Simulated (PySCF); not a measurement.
Single-point calculation of I2

I2 (iodine), computed with B2PLYP/def2-TZVPP, RKS, core potentials def2-svp (PySCF 2.14.0).

The geometry comes from this level: GFN2-xTB.

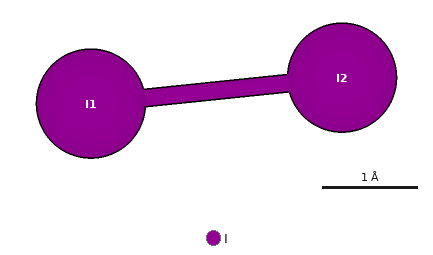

*The input geometry (ball-and-stick view, seen at an oblique angle; atoms are numbered from 1 in the order of the input).*

Bond lengths as drawn: I–I 2.67 Å.

### Results in brief

- outcome: converged
- total energy: −595.098732 hartree
- SCF energy: −594.792472 hartree
- basis functions: 100
- HOMO: −8.22 eV
- LUMO: −2.45 eV
- dipole moment: 0.00 D
- hardware: 1 thread of Intel Xeon @ 2.50GHz (Skylake/Cascade Lake), 32 GiB of memory available, shared host
- wall time: 20 s
- peak memory: 0.48 GiB

### Input (job.py)
```python
from pyscf import gto, dft, mp

molecule = gto.M(
    atom='''
I    0.000000   0.000000   0.000000
I    0.000000   0.000000   2.665010
''',
    spin=0,
    basis='def2-tzvpp',
    ecp={'I': 'def2-svp'},
    verbose=4,
    max_memory=1860,
)

mf = dft.RKS(molecule, xc='0.53*HF + 0.47*B88, 0.73*LYP')
mf.conv_tol = 1e-10
mf.grids.level = 5
mf.kernel()
if not mf.converged:
    mf = mf.newton().run(mf.mo_coeff, mf.mo_occ)

pt = mp.MP2(mf, frozen=8).run()
energy = mf.e_tot + 0.27 * pt.e_corr
print('PT2 part  %.8f' % (0.27 * pt.e_corr))
print('Final energy', energy)
```

Launched with:
```bash
OMP_NUM_THREADS=1 python job.py
```

### The program's output
```
PySCF version 2.14.0

[INPUT] num. atoms = 2
[INPUT] num. electrons = 50
[INPUT] charge = 0
[INPUT] spin (= nelec alpha-beta = 2S) = 0
[INPUT] symmetry False subgroup None
[INPUT] Mole.unit = angstrom
[INPUT] Symbol           X                Y                Z      unit          X                Y                Z       unit  Magmom
[INPUT]  1 I      0.000000000000   0.000000000000   0.000000000000 AA    0.000000000000   0.000000000000   0.000000000000 Bohr   0.0
[INPUT]  2 I      0.000000000000   0.000000000000   2.665010000000 AA    0.000000000000   0.000000000000   5.036139019227 Bohr   0.0

nuclear repulsion = 124.103007802973
number of shells = 32
number of NR pGTOs = 190
number of NR cGTOs = 100
basis = def2-tzvpp
ecp = {'I': 'def2-svp'}

******** <class 'pyscf.dft.rks.RKS'> ********
method = RKS
initial guess = minao
damping factor = 0
level_shift factor = 0
DIIS = <class 'pyscf.scf.diis.CDIIS'>
diis_start_cycle = 1
diis_space = 8
diis_damp = 0
SCF conv_tol = 1e-10
SCF conv_tol_grad = None
SCF max_cycles = 50
direct_scf = True
direct_scf_tol = 1e-13
XC library pyscf.dft.libxc version 7.0.0
    S. Lehtola, C. Steigemann, M. J.T. Oliveira, and M. A.L. Marques.,  SoftwareX 7, 1–5 (2018)
XC functionals = 0.53*HF + 0.47*B88, 0.73*LYP
    A. D. Becke.,  Phys. Rev. A 38, 3098 (1988)
    C. Lee, W. Yang, and R. G. Parr.,  Phys. Rev. B 37, 785 (1988)
    B. Miehlich, A. Savin, H. Stoll, and H. Preuss.,  Chem. Phys. Lett. 157, 200 (1989)
radial grids:
    Treutler-Ahlrichs [JCP 102, 346 (1995); DOI:10.1063/1.469408] (M4) radial grids

becke partition: Becke, JCP 88, 2547 (1988); DOI:10.1063/1.454033
pruning grids: <function nwchem_prune>
grids dens level: 5
symmetrized grids: False
atomic radii adjust function: <function treutler_atomic_radii_adjust>
small_rho_cutoff = 0
Set gradient conv threshold to 1e-05
Initial guess from minao.
tot grids = 93648
init E= -509.397931151227
  HOMO = -1.33298405123423  LUMO = -1.25070324692582  gap/eV = 2.23897
cycle= 1 E= -592.6330405777  delta_E= -83.2  |g|=  3.9  |ddm|= 26.7
  HOMO = -0.059723575980951  LUMO = 0.0864347620917947  gap/eV = 3.97717
cycle= 2 E= -593.677487274665  delta_E= -1.04  |g|= 2.98  |ddm|= 9.05
  HOMO = -0.314626964518764  LUMO = -0.1137825203781  gap/eV = 5.46526
cycle= 3 E= -594.768324033075  delta_E= -1.09  |g|= 0.413  |ddm|= 3.02
  HOMO = -0.298277949518365  LUMO = -0.0894267253395835  gap/eV = 5.68313
cycle= 4 E= -594.786103691121  delta_E= -0.0178  |g|= 0.235  |ddm|= 0.404
  HOMO = -0.299798218862394  LUMO = -0.0882919465650245  gap/eV = 5.75538
cycle= 5 E= -594.792421886859  delta_E= -0.00632  |g|= 0.0155  |ddm|= 0.12
  HOMO = -0.302258293280814  LUMO = -0.0905250407717118  gap/eV = 5.76156
cycle= 6 E= -594.79247184329  delta_E= -5e-05  |g|= 0.00116  |ddm|= 0.016
  HOMO = -0.302080321685279  LUMO = -0.0902177619515641  gap/eV = 5.76507
cycle= 7 E= -594.792472456149  delta_E= -6.13e-07  |g|= 0.000145  |ddm|= 0.00316
  HOMO = -0.302043657676707  LUMO = -0.090167618698084  gap/eV = 5.76544
cycle= 8 E= -594.792472463975  delta_E= -7.83e-09  |g|= 2e-05  |ddm|= 0.00034
  HOMO = -0.302047931144469  LUMO = -0.09017107650069  gap/eV = 5.76546
cycle= 9 E= -594.792472464098  delta_E= -1.22e-10  |g|= 2.5e-06  |ddm|= 5.23e-05
  HOMO = -0.302048217325002  LUMO = -0.0901711840203268  gap/eV = 5.76547
cycle= 10 E= -594.7924724641  delta_E= -2.61e-12  |g|= 7.42e-08  |ddm|= 3.66e-06
  HOMO = -0.302048214870319  LUMO = -0.0901711898847557  gap/eV = 5.76547
```

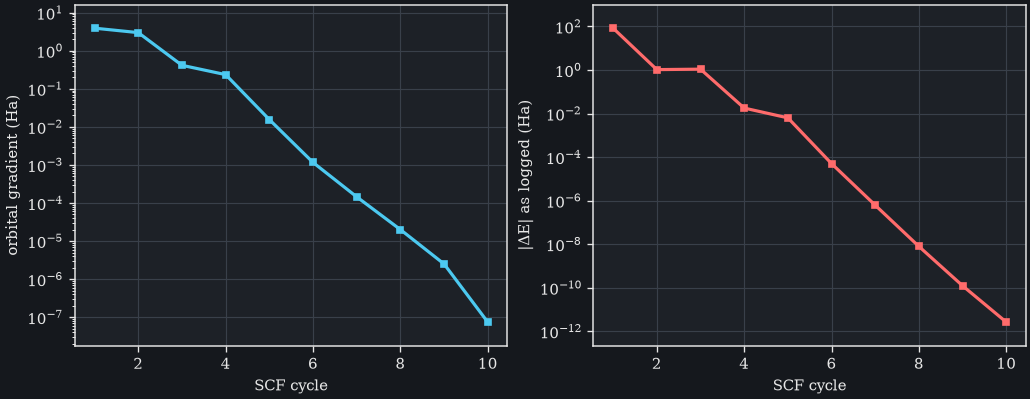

*Convergence of the self-consistent field: orbital gradient and size of the energy change against the SCF cycle.*

The residual falls at every step.

```
Extra cycle  E= -594.792472464099  delta_E= 1.59e-12  |g|= 2.16e-08  |ddm|= 3.19e-07
converged SCF energy = -594.792472464099

******** <class 'pyscf.mp.mp2.RMP2'> ********
nocc = 17, nmo = 92
frozen orbitals 8
E(RMP2) = -595.926766514407  E_corr = -1.1342940503085
E(SCS-RMP2) = -595.793094644441  E_corr = -1.0006221803429
E_corr(same-spin) = -0.415996938493039
E_corr(oppo-spin) = -0.71829711181546
PT2 part  -0.30625939
Final energy -595.0987318576819
```

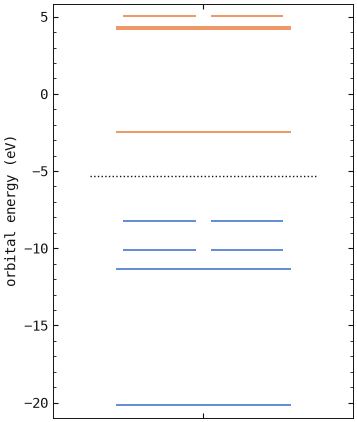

*Orbital energies near the frontier; the dotted line parts filled from empty levels, and levels within 0.02 eV of each other stand side by side.*

Highest filled −8.22 eV, lowest empty −2.45 eV, 5.77 eV apart.
